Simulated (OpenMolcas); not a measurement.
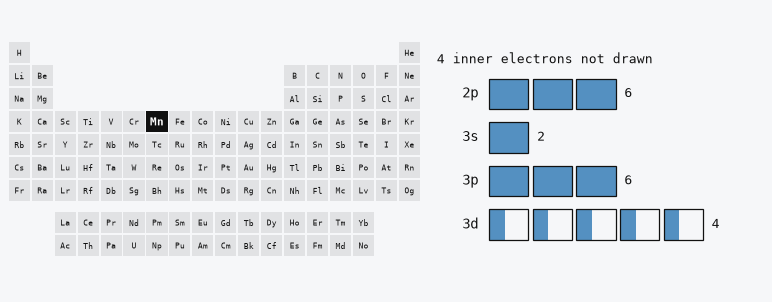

Figure 1. Left, the place of manganese in the periodic table; right, the outer shells of the leading configuration of the lowest level: a box for each of the 2l + 1 orbitals, shaded by the share of the shell that is filled, with the electron count at the right.

Run report: Mn³⁺, multiconfigurational calculation

- system: Mn³⁺, among 4 point charges of −3 e at 2.12 Å, tetrahedron (Td), whose field is part of the energies.
- method: state-averaged SS-CASPT2, IPEA shift 0.25, imaginary shift 0.1 hartree, closed shells 3s 3p correlated, active space 4 electrons in the shell 3d, basis ANO-RCC-VDZP, DKH2 scalar Hamiltonian, spin-orbit coupling by RASSI with atomic mean-field integrals (OpenMolcas)

### Input
```
&GATEWAY
Coord
1

Mn 0.0 0.0 0.0
Basis=ANO-RCC-VDZP
Group=NoSym
NoMove
AngMom=0.0 0.0 0.0
AMFI
XField
4 Angstrom 0
1.223983 1.223983 1.223983 -3.000000
1.223983 -1.223983 -1.223983 -3.000000
-1.223983 1.223983 -1.223983 -3.000000
-1.223983 -1.223983 1.223983 -3.000000
&SEWARD
&RASSCF
FileOrb=start.orb
Symmetry=1
Spin=5
nActEl=4 0 0
Inactive=9
Ras2=5
CIRoot=5 5 1
SDav=5
CIMx=300
Iter=120 100
PrWF=0.3
OrbListing=Nothing
MaxOrb=0
>>> COPY $Project.JobIph JOB001
&RASSCF
FileOrb=start.orb
Symmetry=1
Spin=3
nActEl=4 0 0
Inactive=9
Ras2=5
CIRoot=45 45 1
SDav=45
CIMx=300
Iter=120 100
PrWF=0.3
OrbListing=Nothing
MaxOrb=0
>>> COPY $Project.JobIph JOB002
&RASSCF
FileOrb=start.orb
Symmetry=1
Spin=1
nActEl=4 0 0
Inactive=9
Ras2=5
CIRoot=50 50 1
SDav=50
CIMx=300
Iter=120 100
PrWF=0.3
OrbListing=Nothing
MaxOrb=0
>>> COPY $Project.JobIph JOB003
&RASSI
NrOfJobIphs=3 5 45 50
1 2 3 4 5
1 2 3 4 5 6 7 8 9 10 11 12 13 14 15 16 17 18 19 20 21 22 23 24 25 26 27
28 29 30 31 32 33 34 35 36 37 38 39 40 41 42 43 44 45
1 2 3 4 5 6 7 8 9 10 11 12 13 14 15 16 17 18 19 20 21 22 23 24 25 26 27
28 29 30 31 32 33 34 35 36 37 38 39 40 41 42 43 44 45 46 47 48 49 50
IphNames
JOB001
JOB002
JOB003
EJob
SpinOrbit
DIPRint=1.0
SOCoupling=1000.0
Subsets=2
Property=9
'ANGMOM' 1 'ANGMOM' 2 'ANGMOM' 3 'MLTPL  1' 1 'MLTPL  1' 2 'MLTPL  1' 3
'AMFI' 1 'AMFI' 2 'AMFI' 3
SOProperty=3
'ANGMOM' 1 'ANGMOM' 2 'ANGMOM' 3
>>> COPY JOB001 $Project.JobIph
&CASPT2
Multistate=5 1 2 3 4 5
NoMult
Frozen=5
IPEA=0.25
Imaginary=0.1
MaxIter=60
WThr=0.0 0.3 0.05
PrWF=0.5
NoMix
>>> COPY JOB002 $Project.JobIph
&CASPT2
Multistate=45 1 2 3 4 5 6 7 8 9 10 11 12 13 14 15 16 17 18 19 20 21 22
23 24 25 26 27 28 29 30 31 32 33 34 35 36 37 38 39 40 41 42 43 44 45
NoMult
Frozen=5
IPEA=0.25
Imaginary=0.1
MaxIter=60
WThr=0.0 0.3 0.05
PrWF=0.5
NoMix
>>> COPY JOB003 $Project.JobIph
&CASPT2
Multistate=50 1 2 3 4 5 6 7 8 9 10 11 12 13 14 15 16 17 18 19 20 21 22
23 24 25 26 27 28 29 30 31 32 33 34 35 36 37 38 39 40 41 42 43 44 45 46
47 48 49 50
NoMult
Frozen=5
IPEA=0.25
Imaginary=0.1
MaxIter=60
WThr=0.0 0.3 0.05
PrWF=0.5
NoMix
```

The file start.orb holds starting orbitals from an earlier step. A driver script formed the levels outside the program, from RASSI's spin-orbit matrix and the CASPT2 energies (for multi-state variants, the effective Hamiltonian), averaged over the components of each term or state. The log and the time are those of the CASPT2 step.

Hardware: 1 thread of Arm Neoverse V1, 24 GiB of memory available, shared host.

Launched with:
```bash
OMP_NUM_THREADS=1 MOLCAS_MEM=1689 MOLCAS_PROJECT=a pymolcas a.inp > a.log  # once for each step of the input, in one work folder
```

### Log (extracts)
```
--- CASPT2 ---
Orbital specifications:
      -----------------------

      Symmetry species                           1
                                                 a
      Frozen orbitals                            5
      Inactive orbitals                          4
      Active orbitals                            5
      Secondary orbitals                        20
      Deleted orbitals                           0
      Number of basis functions                 34
Type of calculation                        SS-CASPT2
      Fock operator                              state-specific
      IPEA shift                                 0.25
      Real shift                                 0.00
      Imaginary shift                            0.10
      The input orbitals will be transformed to quasi-canonical
Reference energy:       -1164.3971769298
      E2 (Non-variational):      -0.2618587832
      Shift correction:          -0.0000792388
      E2 (Variational):          -0.2619380220
      Total energy:           -1164.6591149518
      Residual norm:              0.0000007569
      Reference weight:           0.96015
      Contributions to the CASPT2 correlation energy
      Active & Virtual Only:         -0.0329080645
      One Inactive Excited:          -0.1276362152
      Two Inactive Excited:          -0.1013145035
Reference energy:       -1164.3971769298
      E2 (Non-variational):      -0.2618205070
      Shift correction:          -0.0000791529
      E2 (Variational):          -0.2618996599
      Total energy:           -1164.6590765896
      Residual norm:              0.0000007368
      Reference weight:           0.96017
      Contributions to the CASPT2 correlation energy
      Active & Virtual Only:         -0.0328937250
      One Inactive Excited:          -0.1276059034
      Two Inactive Excited:          -0.1013208786
::    CASPT2 Root  1     Total energy:  -1164.65911495
::    CASPT2 Root  2     Total energy:  -1164.65907659
::    CASPT2 Root  3     Total energy:  -1164.65913419
::    CASPT2 Root  4     Total energy:  -1164.65072946
::    CASPT2 Root  5     Total energy:  -1164.65066159
--- CASPT2 ---
Orbital specifications:
      -----------------------

      Symmetry species                           1
                                                 a
      Frozen orbitals                            5
      Inactive orbitals                          4
      Active orbitals                            5
      Secondary orbitals                        20
      Deleted orbitals                           0
      Number of basis functions                 34
Type of calculation                        SS-CASPT2
      Fock operator                              state-specific
      IPEA shift                                 0.25
      Real shift                                 0.00
      Imaginary shift                            0.10
      The input orbitals will be transformed to quasi-canonical
Reference energy:       -1164.2936920263
      E2 (Non-variational):      -0.2651963634
      Shift correction:          -0.0001114329
      E2 (Variational):          -0.2653077963
      Total energy:           -1164.5589998226
      Residual norm:              0.0000002158
      Reference weight:           0.95838
      Contributions to the CASPT2 correlation energy
      Active & Virtual Only:         -0.0334080326
      One Inactive Excited:          -0.1337879664
      Two Inactive Excited:          -0.0980003644
Reference energy:       -1164.2936920263
      E2 (Non-variational):      -0.2653879538
      Shift correction:          -0.0001121928
      E2 (Variational):          -0.2655001466
      Total energy:           -1164.5591921729
      Residual norm:              0.0000002248
      Reference weight:           0.95829
      Contributions to the CASPT2 correlation energy
      Active & Virtual Only:         -0.0334885646
      One Inactive Excited:          -0.1338763034
      Two Inactive Excited:          -0.0980230859
::    CASPT2 Root  1     Total energy:  -1164.55899982
::    CASPT2 Root  2     Total energy:  -1164.55919217
::    CASPT2 Root  3     Total energy:  -1164.55912230
::    CASPT2 Root  4     Total energy:  -1164.55635958
::    CASPT2 Root  5     Total energy:  -1164.55660544
::    CASPT2 Root  6     Total energy:  -1164.55690592
::    CASPT2 Root  7     Total energy:  -1164.55524169
::    CASPT2 Root  8     Total energy:  -1164.55511464
::    CASPT2 Root  9     Total energy:  -1164.55519521
::    CASPT2 Root 10     Total energy:  -1164.55210678
::    CASPT2 Root 11     Total energy:  -1164.55186195
::    CASPT2 Root 12     Total energy:  -1164.55478701
::    CASPT2 Root 13     Total energy:  -1164.55478550
::    CASPT2 Root 14     Total energy:  -1164.55478468
::    CASPT2 Root 15     Total energy:  -1164.54819550
::    CASPT2 Root 16     Total energy:  -1164.54818088
::    CASPT2 Root 17     Total energy:  -1164.54804323
::    CASPT2 Root 18     Total energy:  -1164.54506963
::    CASPT2 Root 19     Total energy:  -1164.54610434
::    CASPT2 Root 20     Total energy:  -1164.54513388
::    CASPT2 Root 21     Total energy:  -1164.54527650
::    CASPT2 Root 22     Total energy:  -1164.53929100
::    CASPT2 Root 23     Total energy:  -1164.53930476
::    CASPT2 Root 24     Total energy:  -1164.53928199
::    CASPT2 Root 25     Total energy:  -1164.53423575
::    CASPT2 Root 26     Total energy:  -1164.53398506
::    CASPT2 Root 27     Total energy:  -1164.52987129
::    CASPT2 Root 28     Total energy:  -1164.52985917
::    CASPT2 Root 29     Total energy:  -1164.52998047
::    CASPT2 Root 30     Total energy:  -1164.53004976
--- CASPT2 ---
Orbital specifications:
      -----------------------

      Symmetry species                           1
                                                 a
      Frozen orbitals                            5
      Inactive orbitals                          4
      Active orbitals                            5
      Secondary orbitals                        20
      Deleted orbitals                           0
      Number of basis functions                 34
Type of calculation                        SS-CASPT2
      Fock operator                              state-specific
      IPEA shift                                 0.25
      Real shift                                 0.00
      Imaginary shift                            0.10
      The input orbitals will be transformed to quasi-canonical
Reference energy:       -1164.2466005758
      E2 (Non-variational):      -0.2634219652
      Shift correction:          -0.0000739188
      E2 (Variational):          -0.2634958840
      Total energy:           -1164.5100964598
      Residual norm:              0.0000002516
      Reference weight:           0.96099
      Contributions to the CASPT2 correlation energy
      Active & Virtual Only:         -0.0320954152
      One Inactive Excited:          -0.1341630653
      Two Inactive Excited:          -0.0971634847
Reference energy:       -1164.2426712910
      E2 (Non-variational):      -0.2665796324
      Shift correction:          -0.0000880772
      E2 (Variational):          -0.2666677097
      Total energy:           -1164.5093390006
      Residual norm:              0.0000005990
      Reference weight:           0.95916
      Contributions to the CASPT2 correlation energy
      Active & Virtual Only:         -0.0323171741
      One Inactive Excited:          -0.1383786999
      Two Inactive Excited:          -0.0958837584
::    CASPT2 Root  1     Total energy:  -1164.51009646
::    CASPT2 Root  2     Total energy:  -1164.50933900
::    CASPT2 Root  3     Total energy:  -1164.50965921
::    CASPT2 Root  4     Total energy:  -1164.51066116
::    CASPT2 Root  5     Total energy:  -1164.50637072
::    CASPT2 Root  6     Total energy:  -1164.50665099
::    CASPT2 Root  7     Total energy:  -1164.50643665
::    CASPT2 Root  8     Total energy:  -1164.50459921
::    CASPT2 Root  9     Total energy:  -1164.50503866
::    CASPT2 Root 10     Total energy:  -1164.50201372
::    CASPT2 Root 11     Total energy:  -1164.50063817
::    CASPT2 Root 12     Total energy:  -1164.50097212
::    CASPT2 Root 13     Total energy:  -1164.50127809
::    CASPT2 Root 14     Total energy:  -1164.50978273
::    CASPT2 Root 15     Total energy:  -1164.50853381
::    CASPT2 Root 16     Total energy:  -1164.50933806
::    CASPT2 Root 17     Total energy:  -1164.50843179
::    CASPT2 Root 18     Total energy:  -1164.50346651
::    CASPT2 Root 19     Total energy:  -1164.50395991
::    CASPT2 Root 20     Total energy:  -1164.49978904
::    CASPT2 Root 21     Total energy:  -1164.49981808
::    CASPT2 Root 22     Total energy:  -1164.49981114
::    CASPT2 Root 23     Total energy:  -1164.49675379
::    CASPT2 Root 24     Total energy:  -1164.47113849
::    CASPT2 Root 25     Total energy:  -1164.47071922
::    CASPT2 Root 26     Total energy:  -1164.47088251
::    CASPT2 Root 27     Total energy:  -1164.46159492
::    CASPT2 Root 28     Total energy:  -1164.46126513
::    CASPT2 Root 29     Total energy:  -1164.44344126
::    CASPT2 Root 30     Total energy:  -1164.44052870
```

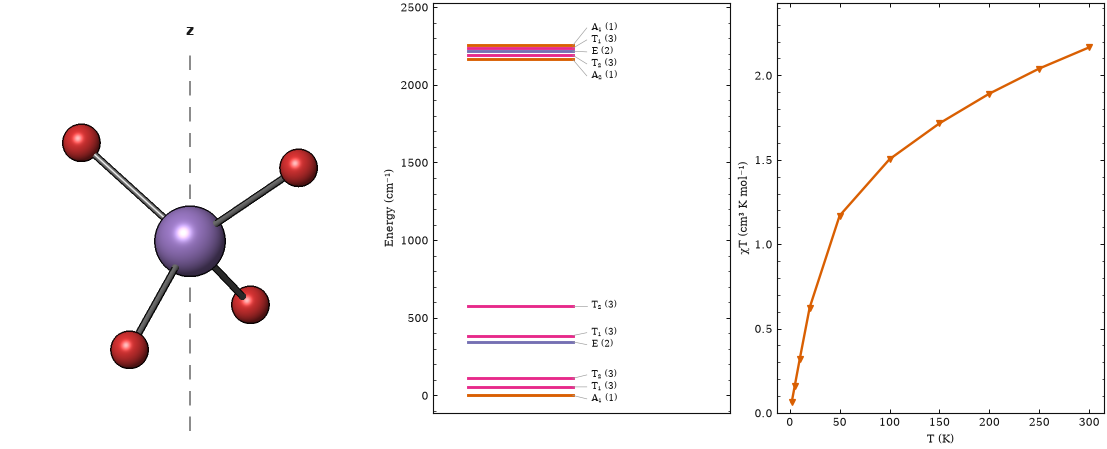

Figure 2. Mn³⁺ (3d⁴) among 4 point charges of −3 e at 2.12 Å, arranged as: tetrahedron (Td), with its levels and susceptibility. Labels give the representation in O, Td, D4 or D3 as the site allows (double group for half-integer spin) where it could be assigned and, in brackets, the degeneracy; spin-free states, where drawn, share the zero of the spin-orbit levels. Powder susceptibility by Van Vleck's formula. The ground level is A₁, non-degenerate, 100 % from states of spin multiplicity 5. The next level lies at 55 cm⁻¹ (T₁). χT is 0.0635 cm³ K mol⁻¹ at 2 K and 2.17 at 300 K, an effective moment of 4.16 μB.

### Key numbers

```tsv
quantity	value
outcome	converged; degenerate states are split by up to 458 cm⁻¹
energy of the lowest spin-free term	−1164.65911 hartree
energy of the lowest spin-orbit level	−1164.66061 hartree
CASPT2 correlation energy	−0.2619 hartree
largest spread among components of a term	458.4 cm⁻¹
lowest reference weight	0.944
wall time	9.3 s
peak memory	0.35 GiB
```

### Remarks

The components of ³T1, which symmetry makes degenerate, are split by 458 cm⁻¹ in CASPT2, and those of 19 more by over 50 cm⁻¹. This is an artefact; the levels of such states rest on averages and are uncertain by about as much. To bear in mind: point charges lack covalency, field too small at true ligand charges.
